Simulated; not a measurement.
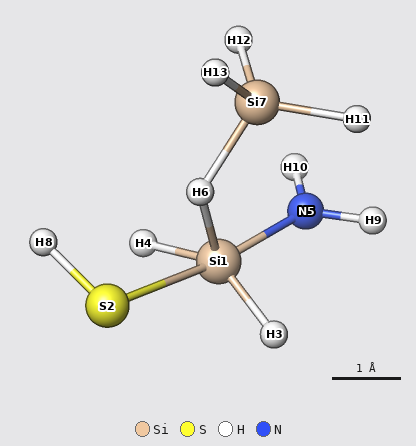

Figure 1. The starting structure (ball-and-stick view, seen at a tilt; atoms are numbered from 1 in the order of the input).

## Geometry relaxation, with input and output: Si2NH9S (part 1 of 2)

The run: geometry relaxation of Si2NH9S. Method and program: RKS PBE0-D4/def2-TZVP.

The geometry is a transition state displaced along its imaginary mode. The reaction was set up to form Si1–Si7 and S2–H6 and to break Si1–S2 and H6–Si7 (atoms counted from 1 in the order of the input); sticks are drawn by distance alone. Figures and captions count atoms from 1; the log counts them from 0 in places.

### Input
```yaml
crystal:
  periodic: [false, false, false]
  atoms:
    - {symbol: Si, position_ang: [-0.755363, 0.259230, 0.818723]}
    - {symbol: S, position_ang: [0.833934, -0.117052, 2.609822]}
    - {symbol: H, position_ang: [-1.421906, -0.941119, 1.342711]}
    - {symbol: H, position_ang: [-0.601722, 1.722747, 1.027988]}
    - {symbol: N, position_ang: [-1.653280, 0.354589, -0.697671]}
    - {symbol: H, position_ang: [0.780536, -0.292519, 0.424778]}
    - {symbol: Si, position_ang: [1.131710, -0.596217, -1.075656]}
    - {symbol: H, position_ang: [1.671226, 0.920624, 2.330224]}
    - {symbol: H, position_ang: [-2.161937, -0.416338, -1.107135]}
    - {symbol: H, position_ang: [-1.688092, 1.177993, -1.285012]}
    - {symbol: H, position_ang: [0.304417, -1.696561, -1.670423]}
    - {symbol: H, position_ang: [1.060863, 0.656076, -1.900502]}
    - {symbol: H, position_ang: [2.499614, -1.031453, -0.817948]}
basis:
  gaussian: {orbitals: def2-TZVP}
hamiltonian: {xc: pbe0, dispersion: d4}
relax: {f_tol: 0.005, max_steps: 200}
```

Machine: 8 threads of AMD EPYC, 163 GiB of memory available, shared host.

Run as:
```bash
dft run in.yaml --threads 8 --pin off --events-out ev --progress --plain --max-ram 19148MiB
```

### The program's output
```
Functional definition: PBE0
  name "PBE0"
  cite "Adamo & Barone, J. Chem. Phys. 110, 6158 (1999) doi:10.1063/1.478522"
  cite "Perdew, Burke & Ernzerhof, Phys. Rev. Lett. 77, 3865 (1996) doi:10.1103/PhysRevLett.77.3865"
  parent pbe
  parameter a = 0.25
  parameter kappa = 0.804
  parameter beta = 0.06672455060314922
  exchange = (1 - a)*pbe_x(kappa = kappa, mu = beta*pi^2/3) + a*exact_x
  correlation = pbe_c(beta = beta)
1358 factors; their error is unknown
mean field evaluation 1: about -28208.7948 eV, gradient 5.8e1 eV
mean field evaluation 2: about -28197.0086 eV, gradient 8.7e1 eV
mean field evaluation 4: about -28215.2698 eV, gradient 4.2e0 eV
mean field evaluation 8: about -28215.3208 eV, gradient 6.5e-2 eV
mean field evaluation 16: about -28215.4110 eV, gradient 3.4e-5 eV
mean field -28215.41096048 eV, -1036.8972277051 hartree, gradient 3.4e-5 eV, S^2 0.000000; 0 other end points of the search recorded, 0 dependent functions left out
the calculation of the forces begins
reference -28215.41099667 eV, -1036.8972290352 hartree; 30, 30 occupied and 166, 166 virtual orbitals, 1358 factors
relax step   1: F+E_penalty+E_count = -28215.68570164 eV  Δ(F+E_penalty+E_count) = +0.000e0 eV  max|allowed force component| = 7.048e-1 eV/Å  Δτ_max = 0.0000 Å  (28 SCF iters, accepted)
these checks for a lower state are left out or cut short: starts, cluster_reference, orbital_swaps, neighbouring_geometries, increment
1358 factors; their error is unknown
mean field -28215.70114431 eV, -1036.9078917642 hartree, gradient 2.2e-5 eV, S^2 0.000000; 0 other end points of the search recorded, 0 dependent functions left out
[... from here on the field's lines of each further geometry are left out, up to the last ...]
relax step   2: F+E_penalty+E_count = -28215.97089532 eV  Δ(F+E_penalty+E_count) = -2.852e-1 eV  max|allowed force component| = 8.299e-1 eV/Å  Δτ_max = 0.1906 Å  (29 SCF iters, accepted)
relax step   3: F+E_penalty+E_count = -28216.21653975 eV  Δ(F+E_penalty+E_count) = -2.456e-1 eV  max|allowed force component| = 1.393e0 eV/Å  Δτ_max = 0.1952 Å  (36 SCF iters, accepted)
relax step   4: F+E_penalty+E_count = -28216.51675505 eV  Δ(F+E_penalty+E_count) = -3.002e-1 eV  max|allowed force component| = 1.271e0 eV/Å  Δτ_max = 0.1947 Å  (30 SCF iters, accepted)
relax step   5: F+E_penalty+E_count = -28216.87117877 eV  Δ(F+E_penalty+E_count) = -3.544e-1 eV  max|allowed force component| = 9.565e-1 eV/Å  Δτ_max = 0.1963 Å  (30 SCF iters, accepted)
relax step   6: F+E_penalty+E_count = -28217.19782571 eV  Δ(F+E_penalty+E_count) = -3.266e-1 eV  max|allowed force component| = 1.368e0 eV/Å  Δτ_max = 0.1985 Å  (29 SCF iters, accepted)
relax step   7: F+E_penalty+E_count = -28217.42647120 eV  Δ(F+E_penalty+E_count) = -2.286e-1 eV  max|allowed force component| = 1.562e0 eV/Å  Δτ_max = 0.2000 Å  (28 SCF iters, accepted)
relax step   8: F+E_penalty+E_count = -28217.64441550 eV  Δ(F+E_penalty+E_count) = -2.179e-1 eV  max|allowed force component| = 9.845e-1 eV/Å  Δτ_max = 0.2000 Å  (30 SCF iters, accepted)
relax step   9: F+E_penalty+E_count = -28217.72526327 eV  Δ(F+E_penalty+E_count) = -8.085e-2 eV  max|allowed force component| = 1.842e-1 eV/Å  Δτ_max = 0.1992 Å  (28 SCF iters, accepted)
relax step  10: F+E_penalty+E_count = -28217.72273005 eV  Δ(F+E_penalty+E_count) = +2.533e-3 eV  max|allowed force component| = 9.360e-1 eV/Å  Δτ_max = 0.2000 Å  (29 SCF iters, rejected (line search))
relax step  11: F+E_penalty+E_count = -28217.74241656 eV  Δ(F+E_penalty+E_count) = -1.715e-2 eV  max|allowed force component| = 1.028e-1 eV/Å  Δτ_max = 0.1000 Å  (28 SCF iters, accepted)
relax step  12: F+E_penalty+E_count = -28217.75765083 eV  Δ(F+E_penalty+E_count) = -1.523e-2 eV  max|allowed force component| = 1.001e-1 eV/Å  Δτ_max = 0.1000 Å  (29 SCF iters, accepted)
relax step  13: F+E_penalty+E_count = -28217.75843919 eV  Δ(F+E_penalty+E_count) = -7.884e-4 eV  max|allowed force component| = 6.079e-1 eV/Å  Δτ_max = 0.0902 Å  (30 SCF iters, accepted)
relax step  14: F+E_penalty+E_count = -28217.76507424 eV  Δ(F+E_penalty+E_count) = -6.635e-3 eV  max|allowed force component| = 1.895e-1 eV/Å  Δτ_max = 0.0288 Å  (31 SCF iters, accepted)
relax step  15: F+E_penalty+E_count = -28217.76782041 eV  Δ(F+E_penalty+E_count) = -2.746e-3 eV  max|allowed force component| = 6.052e-2 eV/Å  Δτ_max = 0.1182 Å  (30 SCF iters, accepted)
relax step  16: F+E_penalty+E_count = -28217.76817638 eV  Δ(F+E_penalty+E_count) = -3.560e-4 eV  max|allowed force component| = 6.042e-2 eV/Å  Δτ_max = 0.0250 Å  (31 SCF iters, accepted)
relax step  17: F+E_penalty+E_count = -28217.76842367 eV  Δ(F+E_penalty+E_count) = -2.473e-4 eV  max|allowed force component| = 8.515e-2 eV/Å  Δτ_max = 0.1306 Å  (30 SCF iters, accepted)
relax step  18: F+E_penalty+E_count = -28217.76913144 eV  Δ(F+E_penalty+E_count) = -7.078e-4 eV  max|allowed force component| = 5.604e-2 eV/Å  Δτ_max = 0.0216 Å  (31 SCF iters, accepted)
relax step  19: F+E_penalty+E_count = -28217.76949525 eV  Δ(F+E_penalty+E_count) = -3.638e-4 eV  max|allowed force component| = 6.832e-3 eV/Å  Δτ_max = 0.0149 Å  (31 SCF iters, accepted)
relax step  20: F+E_penalty+E_count = -28217.76962094 eV  Δ(F+E_penalty+E_count) = -1.257e-4 eV  max|allowed force component| = 1.815e-2 eV/Å  Δτ_max = 0.0262 Å  (31 SCF iters, accepted)
relax step  21: F+E_penalty+E_count = -28217.76979299 eV  Δ(F+E_penalty+E_count) = -1.720e-4 eV  max|allowed force component| = 3.093e-2 eV/Å  Δτ_max = 0.0644 Å  (30 SCF iters, accepted)
relax step  22: F+E_penalty+E_count = -28217.76990673 eV  Δ(F+E_penalty+E_count) = -1.137e-4 eV  max|allowed force component| = 1.973e-2 eV/Å  Δτ_max = 0.0160 Å  (31 SCF iters, accepted)
relax step  23: F+E_penalty+E_count = -28217.77032604 eV  Δ(F+E_penalty+E_count) = -4.193e-4 eV  max|allowed force component| = 2.877e-2 eV/Å  Δτ_max = 0.0857 Å  (30 SCF iters, accepted)
relax step  24: F+E_penalty+E_count = -28217.77018943 eV  Δ(F+E_penalty+E_count) = +1.366e-4 eV  max|allowed force component| = 1.025e-1 eV/Å  Δτ_max = 0.1313 Å  (30 SCF iters, rejected (line search))
relax step  25: F+E_penalty+E_count = -28217.77068724 eV  Δ(F+E_penalty+E_count) = -3.612e-4 eV  max|allowed force component| = 3.879e-2 eV/Å  Δτ_max = 0.0643 Å  (30 SCF iters, accepted)
relax step  26: F+E_penalty+E_count = -28217.77029743 eV  Δ(F+E_penalty+E_count) = +3.898e-4 eV  max|allowed force component| = 1.202e-1 eV/Å  Δτ_max = 0.0979 Å  (30 SCF iters, rejected (line search))
relax step  27: F+E_penalty+E_count = -28217.77172996 eV  Δ(F+E_penalty+E_count) = -1.043e-3 eV  max|allowed force component| = 4.252e-2 eV/Å  Δτ_max = 0.0478 Å  (30 SCF iters, accepted)
relax step  28: F+E_penalty+E_count = -28217.77275183 eV  Δ(F+E_penalty+E_count) = -1.022e-3 eV  max|allowed force component| = 3.407e-2 eV/Å  Δτ_max = 0.0487 Å  (30 SCF iters, accepted)
relax step  29: F+E_penalty+E_count = -28217.77445384 eV  Δ(F+E_penalty+E_count) = -1.702e-3 eV  max|allowed force component| = 3.791e-2 eV/Å  Δτ_max = 0.0731 Å  (30 SCF iters, accepted)
relax step  30: F+E_penalty+E_count = -28217.77655515 eV  Δ(F+E_penalty+E_count) = -2.101e-3 eV  max|allowed force component| = 1.053e-1 eV/Å  Δτ_max = 0.1100 Å  (30 SCF iters, accepted)
relax step  31: F+E_penalty+E_count = -28217.77780533 eV  Δ(F+E_penalty+E_count) = -1.250e-3 eV  max|allowed force component| = 1.260e-1 eV/Å  Δτ_max = 0.0626 Å  (30 SCF iters, accepted)
relax step  32: F+E_penalty+E_count = -28217.77998957 eV  Δ(F+E_penalty+E_count) = -2.184e-3 eV  max|allowed force component| = 1.022e-1 eV/Å  Δτ_max = 0.0770 Å  (30 SCF iters, accepted)
relax step  33: F+E_penalty+E_count = -28217.78082263 eV  Δ(F+E_penalty+E_count) = -8.331e-4 eV  max|allowed force component| = 9.314e-2 eV/Å  Δτ_max = 0.0748 Å  (30 SCF iters, accepted)
relax step  34: F+E_penalty+E_count = -28217.78268835 eV  Δ(F+E_penalty+E_count) = -1.866e-3 eV  max|allowed force component| = 1.262e-1 eV/Å  Δτ_max = 0.0713 Å  (30 SCF iters, accepted)
relax step  35: F+E_penalty+E_count = -28217.78386124 eV  Δ(F+E_penalty+E_count) = -1.173e-3 eV  max|allowed force component| = 7.587e-2 eV/Å  Δτ_max = 0.0352 Å  (30 SCF iters, accepted)
relax step  36: F+E_penalty+E_count = -28217.78506489 eV  Δ(F+E_penalty+E_count) = -1.204e-3 eV  max|allowed force component| = 2.370e-2 eV/Å  Δτ_max = 0.0512 Å  (29 SCF iters, accepted)
relax step  37: F+E_penalty+E_count = -28217.78597918 eV  Δ(F+E_penalty+E_count) = -9.143e-4 eV  max|allowed force component| = 9.040e-2 eV/Å  Δτ_max = 0.1029 Å  (30 SCF iters, accepted)
relax step  38: F+E_penalty+E_count = -28217.78660118 eV  Δ(F+E_penalty+E_count) = -6.220e-4 eV  max|allowed force component| = 7.758e-2 eV/Å  Δτ_max = 0.0238 Å  (31 SCF iters, accepted)
relax step  39: F+E_penalty+E_count = -28217.78777742 eV  Δ(F+E_penalty+E_count) = -1.176e-3 eV  max|allowed force component| = 9.672e-2 eV/Å  Δτ_max = 0.0999 Å  (30 SCF iters, accepted)
relax step  40: F+E_penalty+E_count = -28217.78838576 eV  Δ(F+E_penalty+E_count) = -6.083e-4 eV  max|allowed force component| = 9.183e-2 eV/Å  Δτ_max = 0.0428 Å  (30 SCF iters, accepted)
relax step  41: F+E_penalty+E_count = -28217.78874420 eV  Δ(F+E_penalty+E_count) = -3.584e-4 eV  max|allowed force component| = 1.120e-1 eV/Å  Δτ_max = 0.0556 Å  (30 SCF iters, accepted)
relax step  42: F+E_penalty+E_count = -28217.78931861 eV  Δ(F+E_penalty+E_count) = -5.744e-4 eV  max|allowed force component| = 1.079e-1 eV/Å  Δτ_max = 0.0462 Å  (30 SCF iters, accepted)
relax step  43: F+E_penalty+E_count = -28217.78992943 eV  Δ(F+E_penalty+E_count) = -6.108e-4 eV  max|allowed force component| = 6.160e-2 eV/Å  Δτ_max = 0.0251 Å  (31 SCF iters, accepted)
relax step  44: F+E_penalty+E_count = -28217.79031910 eV  Δ(F+E_penalty+E_count) = -3.897e-4 eV  max|allowed force component| = 4.279e-2 eV/Å  Δτ_max = 0.0299 Å  (31 SCF iters, accepted)
relax step  45: F+E_penalty+E_count = -28217.79073111 eV  Δ(F+E_penalty+E_count) = -4.120e-4 eV  max|allowed force component| = 6.304e-2 eV/Å  Δτ_max = 0.0618 Å  (30 SCF iters, accepted)
relax step  46: F+E_penalty+E_count = -28217.79096810 eV  Δ(F+E_penalty+E_count) = -2.370e-4 eV  max|allowed force component| = 5.996e-2 eV/Å  Δτ_max = 0.0404 Å  (30 SCF iters, accepted)
relax step  47: F+E_penalty+E_count = -28217.79126382 eV  Δ(F+E_penalty+E_count) = -2.957e-4 eV  max|allowed force component| = 4.426e-2 eV/Å  Δτ_max = 0.0406 Å  (30 SCF iters, accepted)
relax step  48: F+E_penalty+E_count = -28217.79141273 eV  Δ(F+E_penalty+E_count) = -1.489e-4 eV  max|allowed force component| = 4.720e-2 eV/Å  Δτ_max = 0.0734 Å  (30 SCF iters, accepted)
relax step  49: F+E_penalty+E_count = -28217.79147775 eV  Δ(F+E_penalty+E_count) = -6.502e-5 eV  max|allowed force component| = 8.567e-2 eV/Å  Δτ_max = 0.0482 Å  (30 SCF iters, accepted)
relax step  50: F+E_penalty+E_count = -28217.79181887 eV  Δ(F+E_penalty+E_count) = -3.411e-4 eV  max|allowed force component| = 4.462e-2 eV/Å  Δτ_max = 0.0126 Å  (31 SCF iters, accepted)
relax step  51: F+E_penalty+E_count = -28217.79196810 eV  Δ(F+E_penalty+E_count) = -1.492e-4 eV  max|allowed force component| = 1.889e-2 eV/Å  Δτ_max = 0.0059 Å  (23 SCF iters, accepted)
relax step  52: F+E_penalty+E_count = -28217.79208767 eV  Δ(F+E_penalty+E_count) = -1.196e-4 eV  max|allowed force component| = 6.769e-3 eV/Å  Δτ_max = 0.0239 Å  (31 SCF iters, accepted)
relax step  53: F+E_penalty+E_count = -28217.79225462 eV  Δ(F+E_penalty+E_count) = -1.670e-4 eV  max|allowed force component| = 4.940e-2 eV/Å  Δτ_max = 0.0668 Å  (30 SCF iters, accepted)
relax step  54: F+E_penalty+E_count = -28217.79231310 eV  Δ(F+E_penalty+E_count) = -5.848e-5 eV  max|allowed force component| = 7.167e-2 eV/Å  Δτ_max = 0.0436 Å  (30 SCF iters, accepted)
relax step  55: F+E_penalty+E_count = -28217.79238240 eV  Δ(F+E_penalty+E_count) = -6.930e-5 eV  max|allowed force component| = 5.503e-2 eV/Å  Δτ_max = 0.0145 Å  (31 SCF iters, accepted)
relax step  56: F+E_penalty+E_count = -28217.79246167 eV  Δ(F+E_penalty+E_count) = -7.927e-5 eV  max|allowed force component| = 1.349e-2 eV/Å  Δτ_max = 0.0358 Å  (31 SCF iters, accepted)
relax step  57: F+E_penalty+E_count = -28217.79248269 eV  Δ(F+E_penalty+E_count) = -2.102e-5 eV  max|allowed force component| = 2.239e-2 eV/Å  Δτ_max = 0.0351 Å  (31 SCF iters, accepted)
relax step  58: F+E_penalty+E_count = -28217.79251599 eV  Δ(F+E_penalty+E_count) = -3.330e-5 eV  max|allowed force component| = 1.467e-2 eV/Å  Δτ_max = 0.0212 Å  (31 SCF iters, accepted)
relax step  59: F+E_penalty+E_count = -28217.79253870 eV  Δ(F+E_penalty+E_count) = -2.271e-5 eV  max|allowed force component| = 8.297e-3 eV/Å  Δτ_max = 0.0056 Å  (23 SCF iters, accepted)
relax step  60: F+E_penalty+E_count = -28217.79256510 eV  Δ(F+E_penalty+E_count) = -2.640e-5 eV  max|allowed force component| = 3.495e-3 eV/Å  Δτ_max = 0.0190 Å  (31 SCF iters, accepted)
relax step  61: F+E_penalty+E_count = -28217.79257370 eV  Δ(F+E_penalty+E_count) = -8.598e-6 eV  max|allowed force component| = 8.423e-3 eV/Å  Δτ_max = 0.0252 Å  (31 SCF iters, accepted)
relax step  62: F+E_penalty+E_count = -28217.79257826 eV  Δ(F+E_penalty+E_count) = -4.565e-6 eV  max|allowed force component| = 1.085e-2 eV/Å  Δτ_max = 0.0113 Å  (32 SCF iters, accepted)
relax step  63: F+E_penalty+E_count = -28217.79258366 eV  Δ(F+E_penalty+E_count) = -5.397e-6 eV  max|allowed force component| = 6.158e-3 eV/Å  Δτ_max = 0.0031 Å  (22 SCF iters, accepted)
relax step  64: F+E_penalty+E_count = -28217.79258736 eV  Δ(F+E_penalty+E_count) = -3.696e-6 eV  max|allowed force component| = 3.362e-3 eV/Å  Δτ_max = 0.0015 Å  (22 SCF iters, accepted)
relax step  65: F+E_penalty+E_count = -28217.79259109 eV  Δ(F+E_penalty+E_count) = -3.736e-6 eV  max|allowed force component| = 4.755e-3 eV/Å  Δτ_max = 0.0083 Å  (32 SCF iters, accepted)
the calculation of the forces begins
reference -28217.54780608 eV, -1036.9757553326 hartree; 30, 30 occupied and 166, 166 virtual orbitals, 1358 factors
relax step  66: F+E_penalty+E_count = -28217.79259341 eV  Δ(F+E_penalty+E_count) = -2.317e-6 eV  max|allowed force component| = 4.562e-3 eV/Å  Δτ_max = 0.0104 Å  (32 SCF iters, accepted)
1358 factors; their error is unknown
mean field evaluation 480: about -28217.5477 eV, gradient 2.2e-1 eV
```

The PBE0-D4/def2-TZVP run behind this (13 atoms in its input) took 1.9 min of wall time on 8 threads of AMD EPYC 7R43. The machine was shared, so the time is rough. The program was a development build.
